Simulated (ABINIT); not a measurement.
# MgH2 (P4_2/mnm): Bethe-Salpeter spectra with ABINIT, part 3 of 3

Aim: the absorption spectrum of MgH2 (P4_2/mnm) with electron-hole interaction, and what each part of the kernel does.

ABINIT 10.8.3; PBE and many-body steps on it, plane waves. Known limits of the many-body steps: not at the basis limit; coarse k mesh; bindings not settled in the k mesh.

So far. Step 12 (Empty states on the mesh, 6×6×8 mesh, 30 bands): On this mesh the gap is 3.790 eV.

## 14. Negative scissors

Level of this step: Bethe-Salpeter equation on PBE with a scissors shift, plane waves, norm-conserving pseudopotentials (ABINIT).

Contents of run.abi:

```
acell 3*1.0 Angstrom
rprim 
  4.516800000000 0.000000000000 0.000000000000
  0.000000000000 4.516800000000 0.000000000000
  0.000000000000 0.000000000000 3.020500000000
ntypat 2
znucl 12 1
natom 6
typat 1 1 2 2 2 2
xred 
  0.000000000000 0.000000000000 0.000000000000
  0.500000000000 0.500000000000 0.500000000000
  0.306000000000 0.306000000000 0.000000000000
  0.194000000000 0.806000000000 0.500000000000
  0.694000000000 0.694000000000 0.000000000000
  0.806000000000 0.194000000000 0.500000000000
pp_dirpath "pseudos"
pseudos "Mg.upf, H.upf"
ecut 38
ngkpt 4 4 4
nshiftk 1
shiftk 0 0 0
kptopt 1
chksymbreak 0
istwfk *1
occopt 1
irdwfk 1
optdriver 99
bs_calctype 1
mbpt_sciss -3.0 eV
bs_loband 10
nband 15
bs_exchange_term 1
bs_coulomb_term 11
bs_coupling 0
bs_algorithm 1
bs_freq_mesh 0 5 0.05 eV
zcut 0.15 eV
ecuteps 4
ecutwfn 19
inclvkb 2
irdscr 1
indata_prefix "in"
outdata_prefix "out"
tmpdata_prefix "tmp"
```

The run is started by

```
> OMP_NUM_THREADS=1 mpirun -n 8 abinit run.abi > log
```

Numbers of over 12 decimals in the logs are rounded to 6 here.

The program printed:

```text
.Version 10.8.3 of ABINIT. v10.8.2 released Aug 2026.

 Symmetries : space group P4_2/m n m (#136); Bravais tP (primitive tetrag.)
[... echo of the input left out ...]
== DATASET  1 ==================================================================
-   mpi_nproc: 8, omp_nthreads: 1 (-1 if OMP is not activated)

--- !DatasetInfo
iteration_state: {dtset: 1, }
dimensions: {natom: 6, nkpt: 18, mband: 15, nsppol: 1, nspinor: 1, nspden: 1, mpw: 1663, }
cutoff_energies: {ecut:  19.0, pawecutdg:  -1.0, }
electrons: {nelect:   2.40000000E+01, charge:   0.00000000E+00, occopt:   1.00000000E+00, tsmear:   1.00000000E-02, }

 Exciton: Calculation of dielectric properties by solving the Bethe-Salpeter equation
 in frequency domain and reciprocal space on a transitions basis set.
 Based on a program developed by L. Reining, V. Olevano, F. Sottile,
 S. Albrecht, and G. Onida. Incorporated in ABINIT by M. Giantomassi.

.Using double precision arithmetic ; gwpc =  8

[... cell and pseudopotentials left out ...]
--------------------------------------------------------------------------------

 ==== K-mesh for the wavefunctions ====
 Number of points in the irreducible wedge :    18
[... list of points left out ...]
 Together with 16 symmetry operations and time-reversal symmetry
 yields    64 points in the full Brillouin Zone.

 ==== Q-mesh for the screening function ====
 Number of points in the irreducible wedge :    18
[... list of points left out ...]
 Together with 16 symmetry operations and time-reversal symmetry
 yields    64 points in the full Brillouin Zone.

 vcoul_init : cutoff-mode = AUXILIARY_FUNCTION
 q-points for optical limit:   1
     1)      0.000010    0.000020    0.000030
 setmesh: FFT mesh size selected  =    30x   30x   20
[...]
average of density, n =  0.057499
 r_s =    1.6072
 omega_plasma =   23.1306 [eV]

. Writing resonant excitonic Hamiltonian on file out_BSR; file size=   0.00 [Gb].
 Direct diagonalization of the resonant excitonic Hamiltonian, Matrix size= 576
. Using LAPACK sequential version.
 Excitonic eigenvalues in eV up to n=   32
   0.95574   0.99005   1.02745   1.03507   1.05616   1.07129   1.08814   1.09516
   1.15228   1.15620   1.15871   1.16192   1.22263   1.23315   1.23580   1.24165
   1.43052   1.44372   1.56151   1.56378   1.57054   1.57366   1.57802   1.58313
   1.58403   1.59052   1.59313   1.59607   1.59751   1.61029   1.61749   1.62059

 First excitonic eigenvalue=    0.96 [eV]
 Last  excitonic eigenvalue=   11.28 [eV]

 GW  direct gap       1.67  0.00 [eV]
 EXC direct gap       0.96  0.00 [eV]
 EXC binding energy   0.71  0.00 [eV]

 Excitonic eigenvalues up to the GW energy gap [eV]
  1 (  0.96  0.00)
  2 (  0.99  0.00)
  3 (  1.03  0.00)
[...]
34 (  1.63  0.00)
 35 (  1.64  0.00)

 Macroscopic dielectric function:
 omega [eV] <KS_RPA_nlf>  <GW_RPA_nlf>  <BSE>
   0.0000   3.2973   0.0000   5.5281   0.0000   8.4495   0.0000
   0.0500   3.2974   0.0009   5.5295   0.0086   8.4565   0.0446
   0.1000   3.2979   0.0018   5.5338   0.0172   8.4776   0.0900
[...]
0.4000   3.3071   0.0074   5.6205   0.0726   8.9378   0.4399
   0.4500   3.3097   0.0083   5.6459   0.0830   9.0829   0.5274

 Writing KS-RPA macroscopic dielectric function without local fields to file: out_RPA_NLF_MDF
 Writing GW-RPA macroscopic dielectric function without local fields to file: out_GW_NLF_MDF
 Writing EXC Macroscopic dielectric function to file: out_EXC_MDF

== END DATASET(S) ==============================================================
================================================================================

 -outvars: echo values of variables after computation  --------
           etotal      0.0000000000E+00
            nband          15
             nkpt          18
          spgroup         136
 [... the other variables as echoed above ...]

 Calculation completed.
```

It took 16 s on 8 MPI ranks of Arm Neoverse N1, shared host; peak memory 0.9 GiB.

The run ended normally, though the input holds a fault or crude settings.

The fault put into this input: negative scissors.

## 15. The runs together

Times are wall times on 8 MPI ranks of Arm Neoverse N1, shared host, good to a factor of about two.

```csv
run,mesh,transitions,broadening (eV),direct gap (eV),lowest state (eV),binding (eV),mesh cell's term (eV),tallest peak (eV),height,time
excitons,4×4×4,1536,0.15,6.638,5.919,0.719,0.708,6.80,24.9,90 s
triplet (no exchange term),4×4×4,1024,0.15,6.638,5.836,0.802,0.708,-,-,40 s
beyond Tamm-Dancoff,4×4×4,1024,0.15,6.638,5.920,0.718,0.708,6.90,23.0,2.2 min
model screening,4×4×4,1536,0.15,6.638,-,-,0.651,7.00,25.8,65 s
"denser, shifted k mesh (4×4×6)",4×4×6,2304,0.15,6.698,-,-,0.568,6.90,17.1,2.3 min
"denser, shifted k mesh (6×6×8)",6×6×8,6912,0.15,6.582,-,-,0.394,6.50,17.1,20 min
```

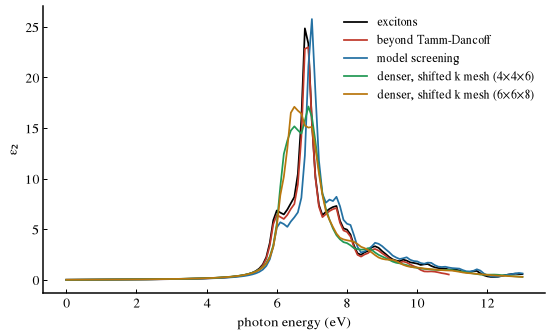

The spectra of the runs.

## 16. Outcome

| Item | Value |
| --- | --- |
| excitons | lowest state 5.919 eV (not settled in the k mesh) |
| triplet (no exchange term) | lowest state 5.836 eV (not settled in the k mesh) |
| beyond Tamm-Dancoff | lowest state 5.920 eV (not settled in the k mesh) |
| model screening | tallest peak 7.0 eV |
| denser, shifted k mesh (4×4×6) | tallest peak 6.9 eV |
| denser, shifted k mesh (6×6×8) | tallest peak 6.5 eV |

On the 4×4×4 mesh the lowest exciton lies at 5.919 eV, 0.719 eV below the direct gap; one cell of the mesh carries a screened Coulomb term of 0.71 eV by a cubic estimate, rough for this lattice, so this binding is not shown settled. Triplet (no exchange term), against «excitons (4×4×4)»: the lowest state moves by −0.083 eV (keys changed: nband, bs_exchange_term and bs_freq_mesh). Triplets are dark. Beyond Tamm-Dancoff, against «excitons (4×4×4)»: the lowest state stays within 0.01 eV (keys changed: nband, bs_coupling and bs_freq_mesh). Model screening, against «excitons (4×4×4)»: the tallest peak goes from 6.80 eV to 7.00 eV (keys changed: bs_coulomb_term, bs_algorithm, irdscr, mdf_epsinf, irdden, bs_haydock_niter and bs_haydock_tol). Denser, shifted k mesh (4×4×6), against «model screening (4×4×4)»: the tallest peak goes from 7.00 eV to 6.90 eV (keys changed: ngkpt, shiftk, kptopt and ecuteps). Denser, shifted k mesh (6×6×8), against «denser, shifted k mesh (4×4×6)»: the tallest peak goes from 6.90 eV to 6.50 eV (keys changed: ngkpt). For «beyond Tamm-Dancoff» the program prints the energy to 0.01 eV alone, so further digits and smaller shifts mean nothing. A rigid shift treats all transitions alike. In the G0W0 table the openings from the upper filled bands to the empty bands at the same k run from +1.62 to +2.14 eV (median +2.01), where the shift is +1.97 eV, so peaks stand off by such differences. Lines within a few meV of each other can be one level split by numerical noise, or distinct levels. Screening is static and electronic alone, and only transitions inside the band window count. The 4×4×4 mesh is coarse for this cell, which bears on the long-range parts of exchange and screening.

[Paths, hosts, dates, memory and timing lines, banners, echoed tables and standing remarks are left out of the program output.]

[Logs are printed without paths, hosts, clocks, repeated set-up lines and the standing remarks that a program may print on its own settings, such as how far it seeks lower states.]

[Runs of the session that timed out or met a known fault of the program may be left out.]

[Hosts, paths, dates, database ids (printed as entryN), source tags and the programs' standing remarks are cut or masked in the printed files.]

[G0W0 gaps are taken among the corrected bands and points alone; a level outside them can change the order at an edge.]

[Where the unnamed code stands beside ABINIT at settings called matched, ABINIT's density can come from a denser mesh and the files from another edition; pairs whose starting gaps differed by over 0.03 eV were left out, so agreement reads better than it is.]
